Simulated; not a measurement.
## O_i (void) in AlN (F-43m), charge 0

Aim: the structure, spin and electronic states of O_i (void) in AlN (F-43m) with charge 0. The model is a cell of 54 host atoms with 1 O put in.

Method: plane-wave PAW DFT, r2SCAN; relaxation and single points of a defect supercell.

### 1. The starting structure

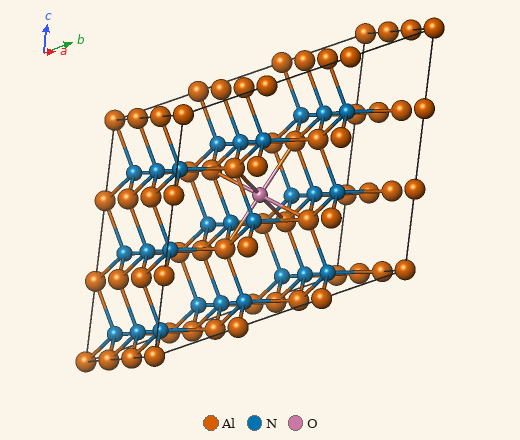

The starting structure, seen slightly off an axis (aluminium orange, nitrogen blue, oxygen pink). Bonds to atoms that aren't drawn are left out. Some periodic images of atoms are drawn too.

The cell holds 55 atoms: 27 Al, 27 N and 1 O. Its edges and angles: a = 9.269 Å, b = 9.269 Å, c = 9.269 Å, α = 60.0°, β = 60.0°, γ = 60.0°. It derives from AlN (space group F-43m). Nearest the centre at fractional (0.167, 0.833, 0.833): O55 at 0.00 Å, N18 at 1.89 Å, N36 at 1.89 Å, N14 at 1.89 Å, N6 at 1.89 Å, Al35 at 2.18 Å, Al31 at 2.18 Å, Al23 at 2.18 Å.

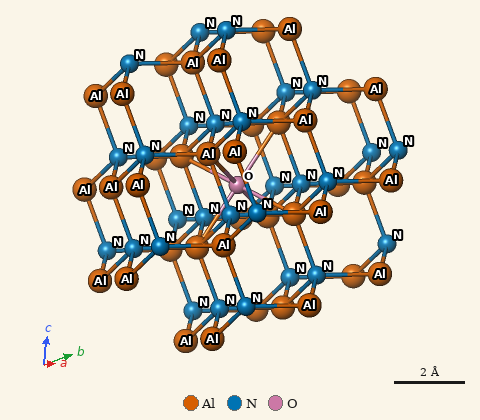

The atoms within 5 Å of the centre.

Structure file:

```xyz
55
Lattice="0.0000 6.5542 6.5542 6.5542 0.0000 6.5542 6.5542 6.5542 0.0000" Properties=species:S:1:pos:R:3 pbc="T T T"
Al    0.0000    0.0000    0.0000
N     1.0924    1.0924    1.0924
Al    2.1847    2.1847    0.0000
N     3.2771    3.2771    1.0924
Al    4.3695    4.3695    0.0000
N     5.4618    5.4618    1.0924
Al    2.1847    0.0000    2.1847
N     3.2771    1.0924    3.2771
Al    4.3695    2.1847    2.1847
N     5.4618    3.2771    3.2771
Al    6.5542    4.3695    2.1847
N     7.6466    5.4618    3.2771
Al    4.3695    0.0000    4.3695
N     5.4618    1.0924    5.4618
Al    6.5542    2.1847    4.3695
N     7.6466    3.2771    5.4618
Al    8.7389    4.3695    4.3695
N     9.8313    5.4618    5.4618
Al    0.0000    2.1847    2.1847
N     1.0924    3.2771    3.2771
Al    2.1847    4.3695    2.1847
N     3.2771    5.4618    3.2771
Al    4.3695    6.5542    2.1847
N     5.4618    7.6466    3.2771
Al    2.1847    2.1847    4.3695
N     3.2771    3.2771    5.4618
Al    4.3695    4.3695    4.3695
N     5.4618    5.4618    5.4618
Al    6.5542    6.5542    4.3695
N     7.6466    7.6466    5.4618
Al    4.3695    2.1847    6.5542
N     5.4618    3.2771    7.6466
Al    6.5542    4.3695    6.5542
N     7.6466    5.4618    7.6466
Al    8.7389    6.5542    6.5542
N     9.8313    7.6466    7.6466
Al    0.0000    4.3695    4.3695
N     1.0924    5.4618    5.4618
Al    2.1847    6.5542    4.3695
N     3.2771    7.6466    5.4618
Al    4.3695    8.7389    4.3695
N     5.4618    9.8313    5.4618
Al    2.1847    4.3695    6.5542
N     3.2771    5.4618    7.6466
Al    4.3695    6.5542    6.5542
N     5.4618    7.6466    7.6466
Al    6.5542    8.7389    6.5542
N     7.6466    9.8313    7.6466
Al    4.3695    4.3695    8.7389
N     5.4618    5.4618    9.8313
Al    6.5542    6.5542    8.7389
N     7.6466    7.6466    9.8313
Al    8.7389    8.7389    8.7389
N     9.8313    9.8313    9.8313
O    10.9236    6.5542    6.5542
```

The host's dielectric constants go in as inputs: 4.64 for the electrons alone, 8.51 with the ions, computed on the host (DFPT, PBEsol, on the r2SCAN cell), and a cell off the functional's own equilibrium shifts the ionic part.

The cell's shortest repeat is 9.3 Å.

### 2. Relaxation, r2SCAN

Random displacements of about 0.05 Å break the site symmetry at the start, so that the relaxation can reach a distorted minimum if there is one. Forces are taken at one point at (¼, ¼, ¼).

Contents of q0.relax/input.yaml:

```yaml
crystal:
  lattice:
    - [0.0, 2.18472995, 2.18472995]
    - [2.18472995, 0.0, 2.18472995]
    - [2.18472995, 2.18472995, 0.0]
  atoms:
    - { symbol: Al, position: [0.0, 0.0, 0.0] }
    - { symbol: "N", position: [0.25, 0.25, 0.25] }
  supercell: [3, 3, 3]
  defects:
    - { interstitial: { symbol: O, position: [0.166667, 0.833333, 0.833333] } }
basis:
  ecutwfc: 500
  xc_grid: 2
hamiltonian:
  xc: r2scan
  pseudopotentials: { kind: paw, paw: { folder: soft_1 } }
kpoints:
  mp_grid: { grid: [1, 1, 1], shift: [0.25, 0.25, 0.25] }
scf:
  occupations: { method: fixed }
  max_iter: 80
output:
  forces: true
  charged_corrections: { epsilon: 4.64, static_epsilon: 8.51 }
relax:
  f_tol: 0.02
  max_steps: 80
  random_displacement: { amplitude: 0.05, seed: 4717 }
checkpoint:
  write: "../q0.relax.run"
  compress: false
  write_wavefunctions: true
  write_every: 100000
```

Run with:

```bash
> dft run input.yaml --threads 4 --pin off --max-ram 7536MiB --backend cpu --events-out ev --progress --plain --runs-dir out
```

Numbers of over 12 decimals in the logs are rounded to 6 here.

The program printed:

```text
[... repeated set-up lines and file paths are left out, and long positions are rounded to six places ...]
Engine: dft, aarch64-unknown-linux-gnu
Pseudopotentials: kind: paw
Pseudopotential: Al, paw, valence charge 3, recommended cutoff 500 eV (meta_gga), soft_1/Al.paw
Pseudopotential: N, paw, valence charge 5, recommended cutoff 500 eV (meta_gga), soft_1/N.paw
Pseudopotential: O, paw, valence charge 6, recommended cutoff 500 eV (meta_gga), soft_1/O.paw
Functional definition: r2SCAN
  parameter k0 = 0.174
  parameter k1 = 0.065
  parameter a1 = 4.9479
  exchange = r2scan_x(k0 = k0, k1 = k1, a1 = a1)
  correlation = r2scan_c
Crystal: 55 atoms, lattice volume = 563.102 Å³
Basis set: ecut = 500 eV, 14331 PW (Γ), exchange–correlation on 144×144×144 points (8 copies of the dense FFT grid, shifted against one another)
Bands: 166, of which v1, the nominal top of the filled ones, is band 111 counted from 1 (110 counted from 0)
Symmetry: 1 space group operations
k-points: 1
Non-local potential: Al, projectors of the file, l = 0: 2, l = 1: 2, l = 2: 1
Non-local potential: N, projectors of the file, l = 0: 2, l = 1: 2, l = 2: 1
Non-local potential: O, projectors of the file, l = 0: 2, l = 1: 2, l = 2: 1
PAW form: soft (Blöchl's): semilocal exchange-correlation on the pseudo side does not see the compensation charge
PAW frozen core: Al, regenerated for the run's functional (the file was generated under x = pbe(κ = 0.804, μ = 0.219515), c = pbe(β = 0.066725))
PAW frozen core: N, regenerated for the run's functional (the file was generated under x = pbe(κ = 0.804, μ = 0.219515), c = pbe(β = 0.066725))
PAW frozen core: O, regenerated for the run's functional (the file was generated under x = pbe(κ = 0.804, μ = 0.219515), c = pbe(β = 0.066725))
PAW one-centre angular grid: Al, 302 points (default); XC on 160 Gauss nodes
PAW one-centre angular grid: N, 302 points (default); XC on 160 Gauss nodes
PAW one-centre angular grid: O, 302 points (default); XC on 160 Gauss nodes
Initial density: superposition of atomic densities (chi_scale 0.1, normalization cell, long waves kept (reshape's long-wave potential 0.33 eV rms))
Initial wavefunctions: pseudopotential atomic-orbital guess
Functional: x = r2scan, c = r2scan; τ floored in thin density (d = 2e-4 eV/Å³)
SCF iter   1: F=—  HF=-25652.696143 eV  |F-HF|=—  |Δ(HF+E_count)|=         —  Δρ=1.43e-1  dr2=1.45e2  dr2_τ=1.55e1  ethr=3.10e-3  ⟨swp⟩=5.0  Hψ=532  notcnv=0  defer=53
preconditioner: auto → Resta (q_TF=auto, 2.336 Å⁻¹)  ε∞=3.3  [insulator: Δε(μ)=0.125 eV  Ē_g=15.228 eV  n_scr=112 (ndim 8)  ℏωp=23.3 eV  f_vac=0.000  ε∞_Penn≈3.3]
SCF iter   2: F=—  HF=-25619.325914 eV  |F-HF|=—  |Δ(HF+E_count)|=    3.34e1  Δρ=6.47e-2  dr2=1.77e1  dr2_τ=4.10e0  ethr=3.10e-3  ⟨swp⟩=4.0  Hψ=298  notcnv=0  defer=52
SCF iter   3: F=—  HF=-25621.633290 eV  |F-HF|=—  |Δ(HF+E_count)|=    2.31e0  Δρ=4.37e-2  dr2=9.42e0  dr2_τ=1.01e0  ethr=3.10e-3  ⟨swp⟩=3.0  Hψ=293  notcnv=0  defer=50
SCF iter   4: F=—  HF=-25620.875862 eV  |F-HF|=—  |Δ(HF+E_count)|=   7.57e-1  Δρ=2.98e-2  dr2=3.22e0  dr2_τ=3.00e-1  ethr=3.10e-3  ⟨swp⟩=3.0  Hψ=264  notcnv=0  defer=50
SCF iter   5: F=—  HF=-25621.296775 eV  |F-HF|=—  |Δ(HF+E_count)|=   4.21e-1  Δρ=2.94e-2  dr2=4.09e0  dr2_τ=3.45e-1  ethr=1.45e-3  ⟨swp⟩=3.0  Hψ=232  notcnv=0  defer=51
SCF iter   6: F=—  HF=-25620.953114 eV  |F-HF|=—  |Δ(HF+E_count)|=   3.44e-1  Δρ=2.28e-2  dr2=1.69e0  dr2_τ=3.85e-2  ethr=1.45e-3  ⟨swp⟩=2.0  Hψ=175  notcnv=0  defer=53
SCF iter   7: F=—  HF=-25620.856000 eV  |F-HF|=—  |Δ(HF+E_count)|=   9.71e-2  Δρ=1.73e-2  dr2=7.66e-1  dr2_τ=5.14e-2  ethr=7.63e-4  ⟨swp⟩=2.0  Hψ=117  notcnv=0  defer=50
SCF iter   8: F=—  HF=-25620.844369 eV  |F-HF|=—  |Δ(HF+E_count)|=   1.16e-2  Δρ=1.35e-2  dr2=7.93e-1  dr2_τ=3.74e-2  ethr=3.45e-4  ⟨swp⟩=2.0  Hψ=117  notcnv=0  defer=50
SCF iter   9: F=—  HF=-25620.898751 eV  |F-HF|=—  |Δ(HF+E_count)|=   5.44e-2  Δρ=1.89e-2  dr2=1.27e0  dr2_τ=7.54e-2  ethr=3.45e-4  ⟨swp⟩=2.0  Hψ=117  notcnv=0  defer=50
SCF iter  10: F=—  HF=-25620.890197 eV  |F-HF|=—  |Δ(HF+E_count)|=   8.55e-3  Δρ=1.85e-2  dr2=1.24e0  dr2_τ=3.09e-2  ethr=3.45e-4  ⟨swp⟩=2.0  Hψ=175  notcnv=0  defer=50
SCF iter  11: F=—  HF=-25620.848718 eV  |F-HF|=—  |Δ(HF+E_count)|=   4.15e-2  Δρ=1.52e-2  dr2=7.93e-1  dr2_τ=2.55e-2  ethr=3.45e-4  ⟨swp⟩=2.0  Hψ=117  notcnv=0  defer=50
SCF iter  12: F=—  HF=-25620.846674 eV  |F-HF|=—  |Δ(HF+E_count)|=   2.04e-3  Δρ=2.11e-2  dr2=1.53e0  dr2_τ=7.60e-2  ethr=3.45e-4  ⟨swp⟩=2.0  Hψ=117  notcnv=0  defer=50
SCF iter  13: F=—  HF=-25620.842018 eV  |F-HF|=—  |Δ(HF+E_count)|=   4.66e-3  Δρ=1.87e-2  dr2=1.21e0  dr2_τ=3.20e-2  ethr=3.45e-4  ⟨swp⟩=2.0  Hψ=117  notcnv=0  defer=50
SCF iter  14: F=—  HF=-25620.839192 eV  |F-HF|=—  |Δ(HF+E_count)|=   2.83e-3  Δρ=1.35e-2  dr2=6.52e-1  dr2_τ=4.12e-2  ethr=3.45e-4  ⟨swp⟩=1.0  Hψ=116  notcnv=0  defer=50
SCF iter  15: F=—  HF=-25620.837079 eV  |F-HF|=—  |Δ(HF+E_count)|=   2.11e-3  Δρ=1.23e-2  dr2=5.34e-1  dr2_τ=1.07e-2  ethr=2.94e-4  ⟨swp⟩=2.0  Hψ=117  notcnv=0  defer=50
SCF iter  16: F=—  HF=-25620.835325 eV  |F-HF|=—  |Δ(HF+E_count)|=   1.75e-3  Δρ=8.31e-3  dr2=2.61e-1  dr2_τ=2.02e-2  ethr=2.41e-4  ⟨swp⟩=1.0  Hψ=116  notcnv=0  defer=50
SCF iter  17: F=—  HF=-25620.838992 eV  |F-HF|=—  |Δ(HF+E_count)|=   3.67e-3  Δρ=1.68e-2  dr2=1.02e0  dr2_τ=2.85e-2  ethr=1.18e-4  ⟨swp⟩=2.0  Hψ=117  notcnv=0  defer=50  recentre
SCF iter  18: F=—  HF=-25620.835415 eV  |F-HF|=—  |Δ(HF+E_count)|=   3.58e-3  Δρ=7.65e-3  dr2=2.24e-1  dr2_τ=6.09e-3  ethr=1.18e-4  ⟨swp⟩=1.0  Hψ=116  notcnv=0  defer=50
SCF iter  19: F=—  HF=-25620.837074 eV  |F-HF|=—  |Δ(HF+E_count)|=   1.66e-3  Δρ=1.31e-2  dr2=6.31e-1  dr2_τ=2.45e-2  ethr=1.01e-4  ⟨swp⟩=1.0  Hψ=116  notcnv=0  defer=50  recentre
SCF iter  20: F=—  HF=-25620.837143 eV  |F-HF|=—  |Δ(HF+E_count)|=   6.87e-5  Δρ=1.34e-2  dr2=6.61e-1  dr2_τ=2.75e-2  ethr=1.01e-4  ⟨swp⟩=1.0  Hψ=116  notcnv=0  defer=50
SCF iter  21: F=—  HF=-25620.836664 eV  |F-HF|=—  |Δ(HF+E_count)|=   4.79e-4  Δρ=1.21e-2  dr2=5.46e-1  dr2_τ=2.27e-2  ethr=1.01e-4  ⟨swp⟩=1.0  Hψ=116  notcnv=0  defer=50
SCF iter  22: F=—  HF=-25620.834938 eV  |F-HF|=—  |Δ(HF+E_count)|=   1.73e-3  Δρ=2.47e-3  dr2=1.72e-2  dr2_τ=8.79e-4  ethr=1.01e-4  ⟨swp⟩=1.0  Hψ=116  notcnv=0  defer=50
SCF iter  23: F=—  HF=-25620.834876 eV  |F-HF|=—  |Δ(HF+E_count)|=   6.15e-5  Δρ=1.72e-3  dr2=1.17e-2  dr2_τ=5.34e-4  ethr=7.75e-6  ⟨swp⟩=1.0  Hψ=116  notcnv=0  defer=50
SCF iter  24: F=—  HF=-25620.834929 eV  |F-HF|=—  |Δ(HF+E_count)|=   5.24e-5  Δρ=3.93e-3  dr2=6.00e-2  dr2_τ=2.28e-3  ethr=5.28e-6  ⟨swp⟩=1.0  Hψ=116  notcnv=0  defer=50  recentre
[...]
relax step   4: F+E_penalty+E_count = -25627.02065562 eV  Δ(F+E_penalty+E_count) = -1.253e0 eV  max|allowed force component| = 2.035e0 eV/Å  Δτ_max = 0.1951 Å  (6 SCF iters, dr2 threshold 1.00e-4 eV, accepted)
relax step   5: F+E_penalty+E_count = -25627.83379876 eV  Δ(F+E_penalty+E_count) = -8.131e-1 eV  max|allowed force component| = 3.219e0 eV/Å  Δτ_max = 0.1947 Å  (6 SCF iters, dr2 threshold 1.00e-4 eV, accepted)
relax step   6: F+E_penalty+E_count = -25628.72108012 eV  Δ(F+E_penalty+E_count) = -8.873e-1 eV  max|allowed force component| = 1.863e0 eV/Å  Δτ_max = 0.2000 Å  (6 SCF iters, dr2 threshold 1.00e-4 eV, accepted)
relax step   7: F+E_penalty+E_count = -25629.46944020 eV  Δ(F+E_penalty+E_count) = -7.484e-1 eV  max|allowed force component| = 2.024e0 eV/Å  Δτ_max = 0.1959 Å  (6 SCF iters, dr2 threshold 1.00e-4 eV, accepted)
relax step   8: F+E_penalty+E_count = -25629.80350343 eV  Δ(F+E_penalty+E_count) = -3.341e-1 eV  max|allowed force component| = 5.388e-1 eV/Å  Δτ_max = 0.2000 Å  (6 SCF iters, dr2 threshold 1.00e-4 eV, accepted)
relax step   9: F+E_penalty+E_count = -25629.86579352 eV  Δ(F+E_penalty+E_count) = -6.229e-2 eV  max|allowed force component| = 2.103e-1 eV/Å  Δτ_max = 0.0593 Å  (5 SCF iters, dr2 threshold 2.06e-5 eV, accepted)
relax step  10: F+E_penalty+E_count = -25629.86904445 eV  Δ(F+E_penalty+E_count) = -3.251e-3 eV  max|allowed force component| = 1.005e-1 eV/Å  Δτ_max = 0.0581 Å  (6 SCF iters, dr2 threshold 3.14e-6 eV, accepted)
relax step  11: F+E_penalty+E_count = -25629.86898839 eV  Δ(F+E_penalty+E_count) = +5.606e-5 eV  max|allowed force component| = 1.715e-1 eV/Å  Δτ_max = 0.0734 Å  (6 SCF iters, dr2 threshold 1.54e-6 eV, rejected (line search))
relax step  12: F+E_penalty+E_count = -25629.86904479 eV  Δ(F+E_penalty+E_count) = -3.445e-7 eV  max|allowed force component| = 1.001e-1 eV/Å  Δτ_max = 0.0000 Å  (7 SCF iters, accepted)
relax step  13: F+E_penalty+E_count = -25629.86896945 eV  Δ(F+E_penalty+E_count) = +7.535e-5 eV  max|allowed force component| = 1.718e-1 eV/Å  Δτ_max = 0.0739 Å  (6 SCF iters, dr2 threshold 2.29e-6 eV, rejected (line search))
relax step  14: F+E_penalty+E_count = -25629.87110919 eV  Δ(F+E_penalty+E_count) = -2.064e-3 eV  max|allowed force component| = 2.464e-2 eV/Å  Δτ_max = 0.0355 Å  (7 SCF iters, accepted)
SCF iter   1: F=—  HF=-25629.869731 eV  |F-HF|=—  |Δ(HF+E_count)|=         —  Δρ=1.03e-3  dr2=2.04e-3  dr2_τ=1.80e-2  ethr=1.01e-5  ⟨swp⟩=5.0  Hψ=332  notcnv=0  defer=53
SCF iter   2: F=—  HF=-25629.871396 eV  |F-HF|=—  |Δ(HF+E_count)|=   1.66e-3  Δρ=5.43e-4  dr2=5.96e-4  dr2_τ=3.07e-5  ethr=9.18e-7  ⟨swp⟩=2.0  Hψ=287  notcnv=0  defer=53
SCF iter   3: F=—  HF=-25629.871458 eV  |F-HF|=—  |Δ(HF+E_count)|=   6.22e-5  Δρ=9.90e-5  dr2=3.75e-5  dr2_τ=9.85e-6  ethr=2.68e-7  ⟨swp⟩=2.0  Hψ=226  notcnv=0  defer=51
SCF iter   4: F=—  HF=-25629.871215 eV  |F-HF|=—  |Δ(HF+E_count)|=   2.43e-4  Δρ=3.41e-5  dr2=2.89e-6  dr2_τ=4.44e-7  ethr=1.69e-8  ⟨swp⟩=2.0  Hψ=226  notcnv=0  defer=51
SCF iter   5: F=—  HF=-25629.871217 eV  |F-HF|=—  |Δ(HF+E_count)|=   2.12e-6  Δρ=1.10e-5  dr2=4.43e-7  dr2_τ=4.96e-8  ethr=1.30e-9  ⟨swp⟩=2.0  Hψ=226  notcnv=0  defer=51
SCF iter   6: F=-25629.871218 eV  HF=-25629.871218 eV  |F-HF|=2.35e-8  |Δ(HF+E_count)|=   2.96e-7  Δρ=2.98e-6  dr2=3.97e-8  dr2_τ=6.13e-9  ethr=4.50e-11  ⟨swp⟩=4.0  Hψ=475  notcnv=0
SCF 15 converged in 6 iterations: F = -25629.871218 eV  dr2 = 3.97e-8
relax step  15: F+E_penalty+E_count = -25629.87121756 eV  Δ(F+E_penalty+E_count) = -1.084e-4 eV  max|allowed force component| = 1.309e-2 eV/Å  Δτ_max = 0.0210 Å  (6 SCF iters, accepted)
NSCF: frozen V_eff on 1 k-points
the band table was solved once a step of the walk had ended and its energy, with any forces and stress, was formed, with the checks that follow a solve (988 applications of the Hamiltonian). They found nothing against the state; [...]
iter 1 solved again at ethr=1.80e-11 eV; its pass at ethr=3.10e-3 eV (dr2=3.99e-8 eV) is discarded
SCF iter   1: F=—  HF=-25629.871218 eV  |F-HF|=—  |Δ(HF+E_count)|=         —  Δρ=2.98e-6  dr2=3.97e-8  dr2_τ=6.13e-9  ethr=1.80e-11  ⟨swp⟩=1.0  Hψ=461  notcnv=0
SCF iter   2: F=-25629.871218 eV  HF=-25629.871218 eV  |F-HF|=1.11e-9  |Δ(HF+E_count)|=   6.82e-9  Δρ=8.24e-7  dr2=2.67e-9  dr2_τ=8.72e-10  ethr=1.79e-11  ⟨swp⟩=4.0  Hψ=393  notcnv=0
SCF 16 converged in 2 iterations: F = -25629.871218 eV  dr2 = 2.67e-9
NSCF: frozen V_eff on 1 k-points
the band table was solved once a step of the walk had ended and its energy, with any forces and stress, was formed, with the checks that follow a solve (642 applications of the Hamiltonian). They found nothing against the state; [...]
SCF converged after 2 iterations
Free energy (F): -25629.871218 eV
Harris-Foulkes:  -25629.871218 eV  (|F-HF|=1.11e-9)
Internal energy: -25629.871218 eV  (E = F + TS)
E sigma→0 (E₀):  -25629.871218 eV
Fermi energy:    7.190585 eV
--- Per-component energies (eV) ---
  E_band       = 324.436244
  E_kinetic    = 4453.025789
  E_local      = -6164.762130  (includes V_loc(G=0)·N_el)
  E_nonlocal   = 1231.465358
  E_hartree    = 2315.497521
  E_xc         = -2675.081369
  E_vxc        = -3290.486219  (∫ρ·V_xc dr)
  E_paw        = -16501.977563  (= ΣΔE_a)
  E_vpaw       = -712.229466  (= ΣTr[D̂ρ^β])
  E_aug_tail   = 0.000115  (compensation charges beyond the density's cutoff)
  E_vtau       = 176.428231  (kinetic-family band-sum trace: ∫τ·v_τ [+ j·A + Jᵃ·Aᵃ] dr)
  E_ewald      = -8285.585829
  E_core_change = -2.453109  (= ΣΔE_core)
  E_smearing   = -0.000000  (= −TS)
  E_closure    = 0.000000  (closes the sum)
  Σ components = -25629.871218   (vs F -25629.871218, Δ=0.00e0)
--- Forces (eV/Å), atoms counted from 1 ---
  atom   1  Al     0.00146884     0.00752525     0.00475358
  atom   2  N     -0.00512938     0.00306598    -0.00496477
  [... 2 atoms left out ...]
  atom   5  Al     0.00638264     0.00571228     0.00112106
  atom   6  N     -0.00003050    -0.00260280    -0.00110055
  [... 6 atoms left out ...]
  atom  13  Al     0.00183422     0.00838734     0.00641775
  atom  14  N      0.00570881    -0.00520186    -0.00012137
  [... 3 atoms left out ...]
  atom  18  N     -0.00773253     0.00223154    -0.00315956
  [... 4 atoms left out ...]
  atom  23  Al     0.00499880    -0.00046907    -0.00108422
  [... 7 atoms left out ...]
  atom  31  Al     0.00369366    -0.00973535    -0.00688920
  [... 3 atoms left out ...]
  atom  35  Al     0.00938845    -0.00078698     0.00444363
  atom  36  N     -0.00778760     0.00400244     0.00159141
  [... 18 atoms left out ...]
  atom  55  O     -0.00251230     0.00236929     0.00397583
  max |Σ_I F_I| component: 2.89e-2 eV/Å
--- Band table (eV) ---
  k-point 0: bands = ["-14.5498", "-8.7473", "-8.0394", "-7.8135", [... 158 left out ...] "18.4516", "18.6702", "18.8205", "19.0124"]
--- Relaxed structure (15 steps of the walk, 13 accepted, 0 SCFs on fresh bases) ---
  F+E_penalty+E_count = -25629.87121756 eV   max|allowed force component| = 1.309e-2 eV/Å
  atoms:
    - { symbol: Al, position: [-0.011249, 0.008915, -0.000969] }
    - { symbol: N, position: [0.083253, 0.083148, 0.080217] }
    [... 2 atoms left out ...]
    - { symbol: Al, position: [-0.001316, 0.002123, 0.662475] }
    - { symbol: N, position: [0.082738, 0.082714, 0.749056] }
    [... 6 atoms left out ...]
    - { symbol: Al, position: [-0.005871, 0.671797, -0.004886] }
    - { symbol: N, position: [0.002310, 0.773002, 0.123687] }
    [... 3 atoms left out ...]
    - { symbol: N, position: [0.081616, 0.753729, 0.743633] }
    [... 4 atoms left out ...]
    - { symbol: Al, position: [0.334554, -0.001732, 0.664146] }
    [... 7 atoms left out ...]
    - { symbol: Al, position: [0.382126, 0.652855, -0.023273] }
    [... 3 atoms left out ...]
    - { symbol: Al, position: [0.333782, 0.669645, 0.662804] }
    - { symbol: N, position: [0.435014, 0.749841, 0.731249] }
    [... 18 atoms left out ...]
    - { symbol: O, position: [0.170829, 0.742068, 0.977493] }
```

It took 2.2 min on 4 threads of Arm Neoverse V1, shared host; peak memory 1.2 GiB; 8.4 min of CPU time.

[end of part 1 of 2]

[Logs are printed without paths, hosts, clocks, repeated set-up lines and the standing remarks that a program may print on its own settings, such as how far it seeks lower states.]

[Hosts, paths, dates, database ids (printed as entryN), source tags and the programs' standing remarks are cut or masked in the printed files.]

[A defect's name tells the site on which it was built; relaxed atoms can leave that site.]

[For some hosts the program warned that the k-mesh of the response run may be too coarse for force constants and the static dielectric constant; such warnings are not shown here.]
